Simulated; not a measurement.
# CdH2S2 (model structure): convergence and level of theory in optics, part 2 of 2

How far do the settings move the optical read-outs of CdH2S2 (model structure)? The structure is a model built here, which may or may not match a known phase.

DFT, PBE, plane-wave PAW, default files, scalar-relativistic, independent-particle optical response without local fields.

So far. Step 5 (Functional r2SCAN): The static polarisability goes from 1.93 to 1.65 Å, the least direct gap goes from 2.56 to 3.20 eV, the onset goes from 2.64 to 3.27 eV and the strongest peak goes from 5.25 to 5.75 eV, at 2.0 times the base run's time. Step 7 (Coarser mesh, 6×6×1): The static polarisability stays at 1.93 Å, the least direct gap stays at 2.56 eV, the onset stays at 2.64 eV and the strongest peak stays at 5.25 eV, in 41 % of the base run's time.

### Step 8. Settings drawn wide

A run with unusual but legal settings.

Input file input.yaml:

```yaml
crystal:
  lattice:
    - [4.2121167649, 0.0, 0.0]
    - [-2.1060583825, 3.6478001221, 0.0]
    - [0.0, 0.0, 20.21]
  atoms:
    - { symbol: Cd, position: [0.3333333333, 0.6666666667, 0.5] }
    - { symbol: S, position: [0.0, 0.0, 0.5620511503] }
    - { symbol: S, position: [0.6666666667, 0.3333333333, 0.4379488497] }
    - { symbol: H, position: [0.0, 0.0, 0.6290105767] }
    - { symbol: H, position: [0.6666666667, 0.3333333333, 0.3709894233] }
  symmetry: { detect: false }
kpoints:
  mp_grid: { grid: [7, 7, 1] }
scf:
  occupations: { method: fixed }
hamiltonian:
  xc: pbe
  pseudopotentials: { kind: paw, source: dft }
output:
  optics:
    e_range: [0, 12]
    de: 0.05
    sigma: 0.05
    nscf_kmesh: { grid: [12, 12, 1] }
    bands: { spectra_wanted_up_to: 12 }
```

On the command line:

```sh
> dft run input.yaml --threads 4 --pin off --max-ram 8192MiB --backend cpu --events-out ev --progress --plain --runs-dir out
```

Numbers of over 12 decimals in the logs are rounded to 6 here.

The program printed:

```text
[...]
Crystal: 5 atoms, lattice volume = 310.526 Å³
Basis set: ecut = 800 eV, 16017 PW (Γ)
Bands: 22, of which v1, the nominal top of the filled ones, is band 17 counted from 1 (16 counted from 0)
[...]
k-points: 25 of 49 (time reversal used)
[...]
SCF 1 converged in 13 iterations: F = -10092.989256 eV  dr2 = 5.28e-13
[...]
SCF converged after 13 iterations
Free energy (F): -10092.989256 eV
[...]
Fermi energy:    -2.273302 eV
[...]
(head of the table of spectra)
# eps_inf(xx yy zz) = 2.202103 2.202101 1.996830
# eps_inf_bands = all
# eps_inf_summed_bands(xx yy zz) = 2.164170 2.164170 1.962959
# eps_inf_completed(xx yy zz) = 2.202103 2.202101 1.996830
# k_sum = mesh_cells
# eps2_relative_error = 0.0010
# eps_inf_relative_error = 0.0040
# f_sum_n_eff(xx yy zz) = 15.165164 15.165162 15.966165 of n_electrons = 34.000000
# f_sum_n_eff_momentum_only(xx yy zz) = 16.289796 16.289796 17.252385
# n_bands = 59
# n_bands_set_by = photon_energy
# valid_up_to_ev = 16.805353
# evaluated_top_ev = 119.350000
# all_electron_strengths = true
# band_completion = completed
# lanczos_steps = 12
# wanted_up_to_ev = 12.000000
# change_inside_cells = 0.0002 (estimated)
```

Wall time 2.9 min (4 threads of Intel Xeon Platinum 8488C (Sapphire Rapids), shared host); peak memory 3.8 GiB; 11 min of CPU time.

Numbers from this step:

* static polarisability along x: 1.933 Å
* peak absorbance: 20.38 %
* bands summed: 59
* spectra valid up to: 16.81 eV
* program's estimate of the k-sum error in Im epsilon: 0.1 %
* electrons in the f-sum: 15.17

The absorbance of the free sheet has structure finer than the step of the table below, so its rows give means over 0.5 eV, whole bins alone (the curve runs from 0 to 12 eV). Peaks (eV: height): base run 5.25: 20.4, 6.45: 11.2, 7.00: 11.9, 9.55: 9.54, 11.80: 8.97; settings drawn wide 5.25: 20.4, 6.45: 11.2, 7.00: 12.0, 9.55: 9.54, 11.80: 8.91.

The runs together. Table of absorbance of the free sheet by photon energy; means over each step:

| photon energy (eV) | base run (%) | settings drawn wide (%) |
| --- | --- | --- |
| 2.0 | 0 | 0 |
| 2.5 | 0.202 | 0.203 |
| 3.0 | 2.14 | 2.14 |
| 3.5 | 2.33 | 2.33 |
| 4.0 | 3.69 | 3.69 |
| 4.5 | 7.85 | 7.85 |
| 5.0 | 10.1 | 10.1 |
| 5.5 | 10.4 | 10.4 |
| 6.0 | 5.55 | 5.54 |
| 6.5 | 8.04 | 8.03 |
| 7.0 | 10.0 | 10.0 |
| 7.5 | 7.75 | 7.76 |
| 8.0 | 8.38 | 8.37 |
| 8.5 | 8.07 | 8.08 |
| 9.0 | 8.05 | 8.06 |
| 9.5 | 6.78 | 6.77 |
| 10.0 | 6.20 | 6.19 |
| 10.5 | 5.66 | 5.65 |
| 11.0 | 4.71 | 4.71 |
| 11.5 | 7.03 | 7.03 |

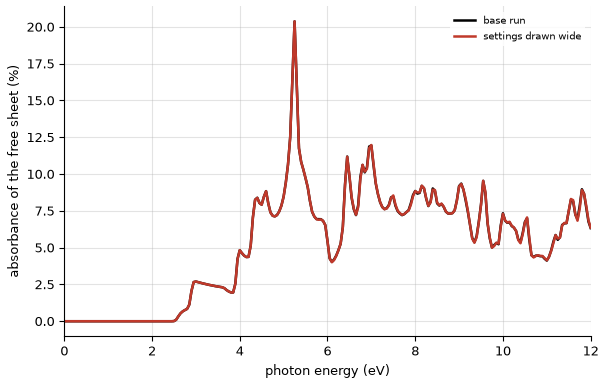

Absorbance of the free sheet, plotted against photon energy.

The static polarisability stays at 1.93 Å, the least direct gap stays at 2.56 eV, the onset stays at 2.64 eV and the strongest peak stays at 5.25 eV, at 8.9 times the base run's time.

### Step 9. Runs side by side

Missteps, static runs and runs along another axis are left out of this table.

Times are for 4 threads of Intel Xeon Platinum 8488C (Sapphire Rapids), shared host. The runs compared:

| no. | run | static polarisability along x (Å) | least direct gap on the mesh (eV) | onset (0.5 % absorbance, or the direct gap if higher) (eV) | strongest absorbance peak (eV) | time | memory (GiB) |
| --- | --- | --- | --- | --- | --- | --- | --- |
| 1 | spectrum | 1.934 | 2.556 | 2.641 | 5.249 | 20 s | 1.3 |
| 2 | spin-orbit coupling | 1.936 | 2.548 | 2.638 | 5.248 | 2.3 min | 2.3 |
| 3 | functional r2SCAN | 1.653 | 3.196 | 3.270 | 5.753 | 39 s | 1.6 |
| 4 | coarser mesh, 6×6×1 | 1.934 | 2.556 | 2.641 | 5.249 | 8 s | 1.0 |
| 5 | settings drawn wide | 1.933 | 2.556 | 2.641 | 5.249 | 2.9 min | 3.8 |

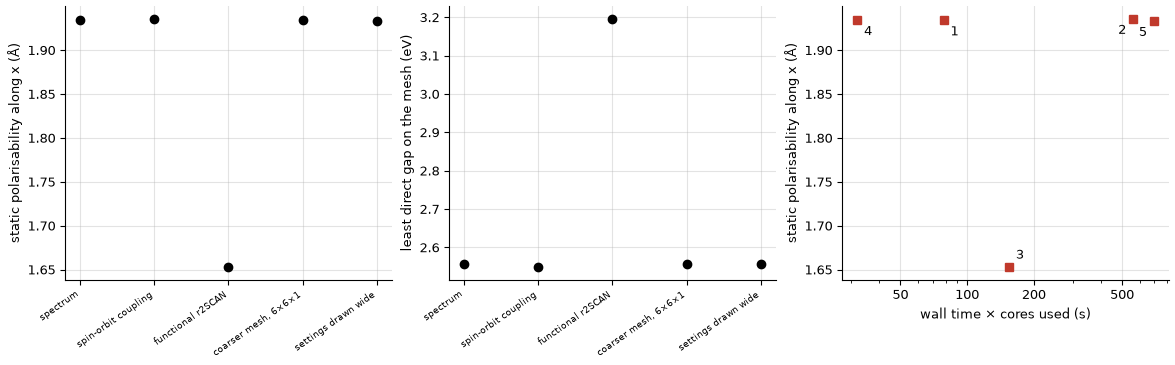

The series as plots; the last panel sets the first result against cost, with the runs numbered as in the table.

### Step 10. What came out

* static polarisability along x: 1.93 Å
* onset (0.5 % absorbance, or the direct gap if higher): 2.64 eV
* strongest absorbance peak: 5.25 eV
* peak absorbance: 20.4 %

**Reading.** The static polarisability, missteps apart, moves most in “functional r2SCAN” (-15 %). It changes by under 1 % in “spin-orbit coupling”, “settings drawn wide” and “coarser mesh, 6×6×1”. In the base run the highest peak of the absorbance is 20.4 % of normally incident light, at 5.25 eV (E ∥ x, up to 12 eV). Across the runs of step 9 the static polarisability along x runs from 1.65 Å (functional r2SCAN) to 1.94 Å (spin-orbit coupling), while the wall time spans a factor of 22. Excitons and phonon-assisted transitions are missing, and so are local fields; PBE gaps are as a rule too small, which pulls the onset down and the polarisability up. In the base run ε includes the program's bounded estimate of what the bands above those summed add. In the base run the cell is 20.2 Å high, and the in-plane polarisability is (ε − 1) times that height over 4π; a run in another cell uses its own height.

[Logs are printed without paths, hosts, clocks, repeated set-up lines and the standing remarks that a program may print on its own settings, such as how far it seeks lower states.]

[Hosts, paths, dates, database ids (printed as entryN), source tags and the programs' standing remarks are cut or masked in the printed files.]
